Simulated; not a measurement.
Single-point calculation, with input and output: CrClO

System: CrClO (Pmmn, 6 atoms in the cell).
Method: DFT, PBE, dispersion d3bj, plane waves, PAW, Ueff = 3.7 eV on Cr d, spin-polarised.

The structure derives from a Materials Project entry.

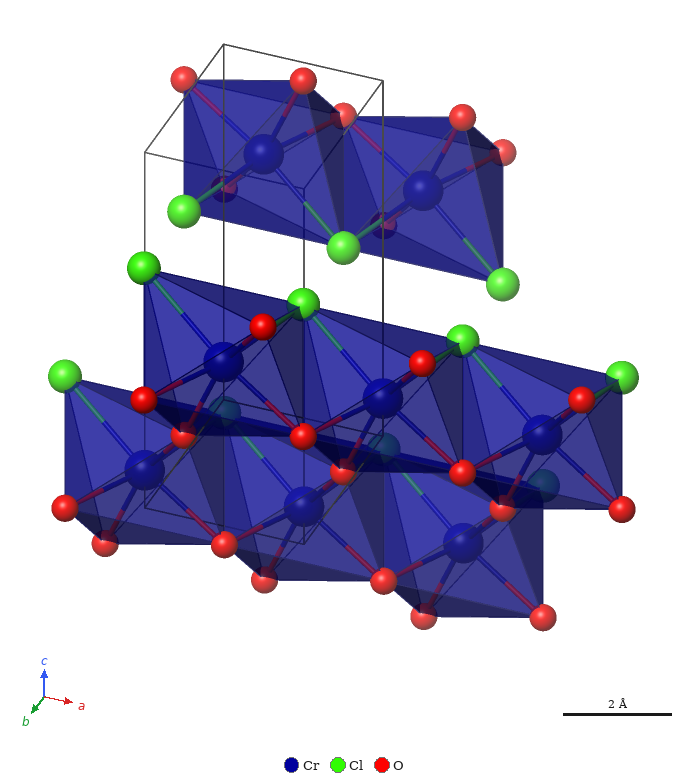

Fig. 1: The structure as given in the input (polyhedral view of the cell of the calculation, repeated 2 × 1 × 1, seen at an oblique angle; polyhedra are completed across the faces of the cell).

Input
```yaml
crystal:
  lattice:
    - [3.19007562, 0.0, 0.0]
    - [0.0, 3.86656054, 0.0]
    - [0.0, 0.0, 7.95246044]
  atoms:
    - { symbol: Cr, position: [0.0, 0.0, 0.10604032], spin: 3.0 }
    - { symbol: Cr, position: [0.5, 0.5, 0.89395968], spin: 3.0 }
    - { symbol: Cl, position: [0.0, 0.5, 0.68142194] }
    - { symbol: Cl, position: [0.5, 0.0, 0.31857806] }
    - { symbol: O, position: [0.5, 0.0, 0.9478179] }
    - { symbol: O, position: [0.0, 0.5, 0.0521821] }
basis:
  ecutwfc: 300
  ecutrho_ratio: 4
kpoints:
  mp_grid: { grid: [6, 6, 4] }
hamiltonian:
  xc: pbe
  hubbard: { sites: [{ species: Cr, l: d, u_eff: 3.7 }] }
  dispersion: d3bj
scf:
  occupations: { method: gaussian, width: 0.05 }
  lower_state_search: "off"
output:
  forces: true
  stress: true
  eigenvalues: true
  populations: true
  hubbard: { sites: [{ species: Cr, l: d }] }
magnetization:
  spin_polarized: true
checkpoint:
  read: start.run
  write: ck
  compress: false
  write_wavefunctions: false
  write_every: 100000
```

Launched with:
```bash
dft run input.yaml --threads 2 --pin off --max-ram 5120MiB --backend cpu --events-out ev --progress --plain --runs-dir out
```

Log
```
Warning: basis.ecutwfc = 300 eV is below the records' recommended 420 eV, and the density's cutoff is lower with it unless basis.ecutrho_ratio is high enough to keep the records' density cutoff: compare with a run at a higher cutoff
Warning: basis.ecutrho_ratio = 4 (ecutrho = 1200 eV) is below the records' recommended 1680 eV
Cr: projections on atomic orbitals take those of the free atom [Ne] 3s2 3p6 3d5 4s1, of charge +0.00 (hamiltonian.pseudopotentials.projection_atoms); the dataset's partial waves leave at most 7.0e-7 of an orbital's norm unspanned inside its sphere
Cl: projections on atomic orbitals take those of the free atom [Ne] 3s2 3p5, of charge +0.00 (hamiltonian.pseudopotentials.projection_atoms); the dataset's partial waves leave at most 2.1e-7 of an orbital's norm unspanned inside its sphere
O: projections on atomic orbitals take those of the free atom [He] 2s2 2p4, of charge +0.00 (hamiltonian.pseudopotentials.projection_atoms); the dataset's partial waves leave at most 1.9e-8 of an orbital's norm unspanned inside its sphere
Engine: dft, x86_64-unknown-linux-gnu
Pseudopotentials: kind: paw
Pseudopotential: Cr, paw, valence charge 14, recommended cutoff 420 eV (normal), Cr.paw
Pseudopotential: Cl, paw, valence charge 7, recommended cutoff 420 eV (normal), Cl.paw
Pseudopotential: O, paw, valence charge 6, recommended cutoff 420 eV (normal), O.paw
Functional definition: PBE
  parameter kappa = 0.804
  parameter beta = 0.06672455060314922
  exchange = pbe_x(kappa = kappa, mu = beta*pi^2/3)
  correlation = pbe_c(beta = beta)
Crystal: 6 atoms, lattice volume = 98.091 Å³
Basis set: ecut = 300 eV, 1173 PW (Γ), exchange–correlation on 40×48×90 points (8 copies of the dense FFT grid, shifted against one another)
Bands: 36, of which v1, the nominal top of the filled ones, is band 27 counted from 1 (26 counted from 0)
Symmetry: 8 space group operations
Space group: Pmmn (ITA 59), of the structure as read, at distance tolerance 4.6e-5 Å
Magnetic group: BNS 59.405 (UNI 503), of the structure as read, at distance tolerance 4.6e-5 Å
k-points: 48 of 144
Non-local potential: Cr, projectors of the file, l = 0: 3, l = 1: 2, l = 2: 3, l = 3: 1
Non-local potential: Cl, projectors of the file, l = 0: 2, l = 1: 2, l = 2: 2
Non-local potential: O, projectors of the file, l = 0: 2, l = 1: 2, l = 2: 1
PAW form: soft (Blöchl's): semilocal exchange-correlation on the pseudo side does not see the compensation charge
PAW one-centre angular grid: Cr, 590 points (default); XC on 64 Gauss nodes
PAW one-centre angular grid: Cl, 110 points (default); XC on 64 Gauss nodes
PAW one-centre angular grid: O, 110 points (default); XC on 64 Gauss nodes
Initial density: read from a saved state, or passed on in memory by an earlier SCF of this step, an earlier step, the calling program or the single point that the run made first
Stability of the state it starts from, as read at its close in the collinear treatment: not read negative (Ritz values of 1 − χ₀K, real part plus size of imaginary part, from 0.55 to 0.56, by its mixing steps under the symmetry group of the SCF that read it); its run was given moments
Starting moments: Σ|m| = 6 μB on 2 of 6 sites; this step starts from the density that it was given
Initial wavefunctions: pseudopotential atomic-orbital guess
Functional: x = pbe(κ = 0.804, μ = 0.2195149727645171), c = pbe(β = 0.06672455060314922)
iter 1 solved again at ethr=1.98e-7 eV; its pass at ethr=3.10e-3 eV (dr2=1.07e-4 eV) is discarded
SCF iter   1: F=—  HF=-10049.362833 eV  |F-HF|=—  |Δ(HF+E_count)|=         —  Δρ=3.56e-4 (↑3.56e-4 ↓1.15e-4)  dr2=1.39e-4  dr2_m=2.30e-5  M=6.000 μB ∫|m|=6.518 μB  β_m=0.30  ethr=1.98e-7  ⟨swp⟩=3.6  Hψ=23360  notcnv=0
preconditioner: auto → Resta (q_TF=auto, 2.470 Å⁻¹)  ε∞=5.7  [insulator: Δε(μ)=1.697 eV  Ē_g=10.688 eV  σ=0.050 eV  W_gap=1.00  n_scr=22 (ndim 8)  ℏωp=23.1 eV  f_vac=0.161  D(μ)=0.00/eV (n_scr^D=0)  ε∞_Penn≈5.7]
spin=Collinear: Resta preconditioning applied to the charge; magnetization (m = ρ↑ − ρ↓) channel mixes plain (no charge-response kernel on spin).
SCF iter   2: F=—  HF=-10049.362830 eV  |F-HF|=—  |Δ(HF+E_count)|=   2.88e-6  Δρ=2.00e-4 (↑2.00e-4 ↓8.47e-5)  dr2=1.66e-5  dr2_m=1.15e-5  M=6.000 μB ∫|m|=6.518 μB  β_m=0.40  ethr=1.98e-7  ⟨swp⟩=2.3  Hψ=4316  notcnv=0
SCF iter   3: F=—  HF=-10049.362844 eV  |F-HF|=—  |Δ(HF+E_count)|=   1.40e-5  Δρ=1.14e-4 (↑1.14e-4 ↓5.31e-5)  dr2=3.86e-6  dr2_m=4.67e-6  M=6.000 μB ∫|m|=6.519 μB  β_m=0.59  ethr=3.07e-8  ⟨swp⟩=1.8  Hψ=4165  notcnv=0
SCF iter   4: F=—  HF=-10049.362853 eV  |F-HF|=—  |Δ(HF+E_count)|=   8.49e-6  Δρ=2.20e-5 (↑1.90e-5 ↓2.20e-5)  dr2=1.28e-7  dr2_m=3.16e-7  M=6.000 μB ∫|m|=6.520 μB  β_m=0.76  ethr=7.14e-9  ⟨swp⟩=2.2  Hψ=5358  notcnv=0
SCF iter   5: F=-10049.362853 eV  HF=-10049.362853 eV  |F-HF|=3.17e-8  |Δ(HF+E_count)|=   3.82e-7  Δρ=1.04e-5 (↑1.04e-5 ↓4.26e-6)  dr2=7.41e-8  dr2_m=3.58e-8  M=6.000 μB ∫|m|=6.521 μB  ethr=1.85e-10  ⟨swp⟩=5.6  Hψ=11994  notcnv=0
SCF 1 converged in 5 iterations: F = -10049.362853 eV  dr2 = 7.41e-8
  greatest PAW one-centre occupation: 1.000 electrons in one spin orbital (limit 2), on the Cr atom at site 1 (counted from 0), in its partial waves of l = 0
```

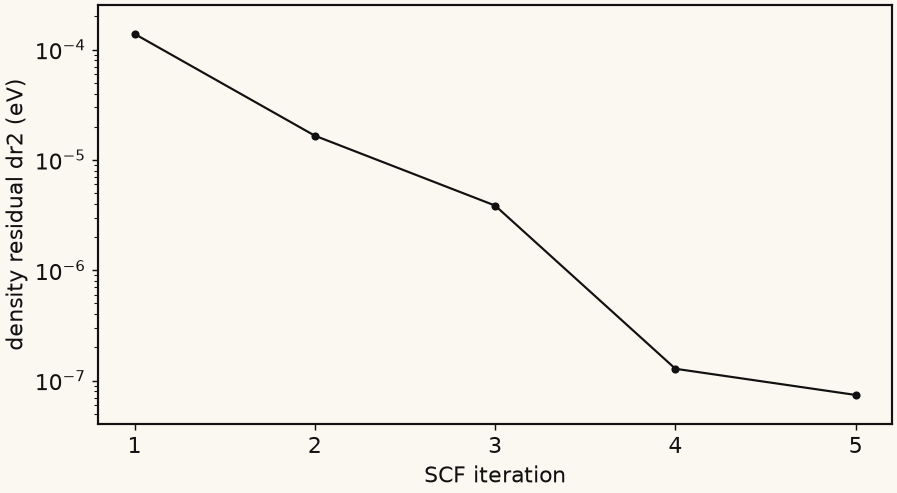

Fig. 2: Convergence of the self-consistent field: density residual dr2 against the SCF iteration. The residual falls at every step.

```
SCF converged after 5 iterations
Magnetization: 6.0000 μB (30.0000 up, 24.0000 down)
Absolute magnetization: 6.5195 μB (∫|ρ↑−ρ↓|, with the PAW one-centre terms)
Spin contamination: 0.0872 ħ² per cell (⟨S²⟩ above its minimum at these occupations)
Per-site moments (μB) at R_I (Å): [(2.5042587635878624, 0.8168143815388585), (2.5042587635878624, 0.8168143815388584), (-0.03401910854648648, 0.9586445678129462), (-0.034019108546485946, 0.9586445678129457), (-0.057548596818377325, 0.8168143815388584), (-0.05754859681837718, 0.8168143815388585)]
Free energy (F): -10049.362853 eV
Harris-Foulkes:  -10049.362853 eV  (|F-HF|=3.17e-8)
Internal energy: -10049.362853 eV  (E = F + TS)
E sigma→0 (E₀):  -10049.362853 eV
Fermi energy:    6.752735 eV
--- Per-component energies (eV) ---
  E_band       = -704.301858
  E_kinetic    = 1360.899007
  E_local      = -8280.319511  (includes V_loc(G=0)·N_el)
  E_nonlocal   = 314.738622
  E_hartree    = 3625.446227
  E_xc         = -640.576560
  E_vxc        = -787.660806  (∫ρ·V_xc dr)
  E_hubbard    = 3.965641  (on-site DFT+U / exact-exchange correction)
  E_vhub       = -8.256325  (the Hubbard potential's part of the band-sum identity)
  E_paw        = -4030.424612  (= ΣΔE_a)
  E_vpaw       = -554.638068  (= ΣTr[D̂ρ^β])
  E_aug_tail   = 0.024530  (compensation charges beyond the density's cutoff)
  E_ewald      = -2401.944835
  E_disp       = -1.171363  (pairwise vdW)
  E_smearing   = -0.000000  (= −TS)
  E_closure    = -0.000000  (closes the sum)
  Σ components = -10049.362853   (vs F -10049.362853, Δ=0.00e0)
--- Forces (eV/Å), atoms counted from 1 ---
  atom   1  Cr    -0.00000000    -0.00000000     0.00960853
  atom   2  Cr     0.00000000     0.00000000    -0.00960853
  atom   3  Cl     0.00000000     0.00000000    -0.29341533
  atom   4  Cl    -0.00000000    -0.00000000     0.29341533
  atom   5  O      0.00000000     0.00000000    -0.06856782
  atom   6  O     -0.00000000    -0.00000000     0.06856782
  max |Σ_I F_I| component: 0.00e0 eV/Å
--- Stress (GPa, compression-positive) ---
        2.512987       0.000000      -0.000000
        0.000000       1.179853       0.000000
       -0.000000       0.000000       1.953331
  P = ⅓ Tr σ = 1.8821 GPa (18.821 kbar)
--- Band table (eV; the first three rows and the last of 96) ---
  k-point 0 ↑: bands = ["-67.1301", "-67.1146", "-38.4462", "-38.4371", "-38.4344", "-38.3956", "-38.3862", "-38.3796", "-12.9804", "-11.6099", "-8.7031", "-8.6394", "-0.4987", "-0.3283", "0.7663", "1.2285", "2.4854", "2.5327", "2.6471", "2.8845", "3.1809", "3.4177", "3.6771", "3.7547", "3.8199", "3.9864", "4.7748", "4.8001", "5.5028", "5.7423", "7.8419", "8.3336", "8.6275", "8.6297", "11.6056", "13.4693"]
  k-point 1 ↑: bands = ["-67.1301", "-67.1145", "-38.4469", "-38.4378", "-38.4338", "-38.3944", "-38.3841", "-38.3796", "-12.9794", "-11.6100", "-8.7634", "-8.5747", "-0.5060", "-0.3891", "0.8440", "1.2395", "2.4578", "2.5317", "2.6462", "2.9635", "3.2488", "3.4181", "3.6180", "3.7302", "3.7973", "4.0221", "4.7440", "4.7759", "5.3998", "5.8468", "7.7988", "8.3618", "8.5752", "8.6956", "11.9400", "13.3792"]
  k-point 2 ↑: bands = ["-67.1302", "-67.1144", "-38.4479", "-38.4381", "-38.4352", "-38.3946", "-38.3837", "-38.3806", "-12.9794", "-11.6103", "-8.7964", "-8.5374", "-0.5116", "-0.4450", "0.9166", "1.2470", "2.4317", "2.5139", "2.6346", "3.0883", "3.3141", "3.4109", "3.4904", "3.7172", "3.7595", "4.0587", "4.7013", "4.7396", "5.3237", "5.9060", "7.7533", "8.3817", "8.5579", "8.7183", "12.5870", "12.9059"]
  k-point 47 ↓: bands = ["-64.0098", "-64.0098", "-35.4930", "-35.4930", "-35.3605", "-35.3605", "-35.3094", "-35.3094", "-11.8570", "-11.8570", "-8.0728", "-8.0728", "0.0860", "0.0860", "1.8831", "1.8831", "2.4951", "2.4951", "2.5267", "2.5267", "3.2373", "3.2373", "4.0850", "4.0850", "9.7121", "9.7121", "10.1167", "10.1167", "10.4333", "10.4333", "10.4837", "10.4837", "11.0824", "11.0824", "14.2248", "14.2248"]
Occupation matrices written to [file]
--- Löwdin populations: 6 sites ---
  site symbol       q [e]    m [muB]
     0     Cr     12.7755     3.0303
     1     Cr     12.7755     3.0303
     2     Cl      7.2911    -0.0315
     3     Cl      7.2911    -0.0315
     4      O      6.7936    -0.0493
     5      O      6.7936    -0.0493
  spilling = 0.005174 (of n_electrons = 54.000000)
--- Occupation matrices: 2 shells (run DFT+U table (all-electron-ortho-atomic); ε = 1.15e-2) ---
  Cr0 d_3D: site group C2v (mm2)
  Cr0 d_3D up     Tr n = 3.6848  λ = 0.346 0.382 0.982 0.988 0.988  [x2-y2 0.79 A1(1.00) | xz 1.00 B1(1.00) | 3× yz 0.33 A1(0.33)]
  Cr0 d_3D dn     Tr n = 0.6903  λ = 0.075 0.077 0.081 0.220 0.237  [3× yz 0.33 A1(0.33) | x2-y2 0.82 A1(1.00) | xz 1.00 B1(1.00)]
  Cr1 d_3D: site group C2v (mm2)
  Cr1 d_3D up     Tr n = 3.6848  λ = 0.346 0.382 0.982 0.988 0.988  [x2-y2 0.79 A1(1.00) | xz 1.00 B1(1.00) | 3× yz 0.33 A1(0.33)]
  Cr1 d_3D dn     Tr n = 0.6903  λ = 0.075 0.077 0.081 0.220 0.237  [3× yz 0.33 A1(0.33) | x2-y2 0.82 A1(1.00) | xz 1.00 B1(1.00)]
  Tr n, λ and their labels are of the run-group-symmetrised matrices; stabiliser: 8 of 16 elements of G0×{1,Θ} (closed), max defect 2.2e-15 at τ = 2.4e-3
```

File populations.tsv
```
# site	symbol	l	j	q_up	q_dn
# orbitals = lowdin
# n_electrons = 54.000000
# spilling = 0.005174
# projection_atom_Cr: [Ne] 3s2 3p6 3d5 4s1
# projection_atom_Cl: [Ne] 3s2 3p5
# projection_atom_O: [He] 2s2 2p4
0	Cr	0_3S	-	0.996507	0.996562
0	Cr	0_4S	-	0.227724	0.190151
0	Cr	1_3P	-	2.996079	2.996500
0	Cr	2_3D	-	3.682605	0.689392
1	Cr	0_3S	-	0.996507	0.996562
1	Cr	0_4S	-	0.227724	0.190151
1	Cr	1_3P	-	2.996079	2.996500
1	Cr	2_3D	-	3.682605	0.689392
2	Cl	0_3S	-	0.945558	0.943448
2	Cl	1_3P	-	2.684253	2.717888
3	Cl	0_3S	-	0.945558	0.943448
3	Cl	1_3P	-	2.684253	2.717888
4	O	0_2S	-	0.880496	0.880314
4	O	1_2P	-	2.491702	2.541137
5	O	0_2S	-	0.880496	0.880314
5	O	1_2P	-	2.491702	2.541137
```

Results in brief

- outcome: converged
- space group (tolerance 0.01 Å): Pmmn (59)
- electrons treated: 54
- free energy: −10049.3629 eV
- Fermi energy: 6.753 eV
- gap on the k-point mesh: 1.69 eV
- net moment of the cell: 6.00 μB
- integrated absolute moment: 6.52 μB
- pressure: 1.88 GPa
- largest force (length of the vector): 0.293 eV/Å
- hardware: 2 threads of AMD EPYC (Zen 3), 24 GiB of memory available, shared host
- wall time: 5.7 s (CPU time 11 s)
- peak memory: 0.58 GiB

Remarks

These settings are looser than, or depart from, a standard set-up, so the numbers are not reference values for this system. The k-point mesh is coarse (a preliminary or cheap run), so energies and forces are approximate. The program warns: the cutoff is below the recommended one; the state was not tested for a lower one.
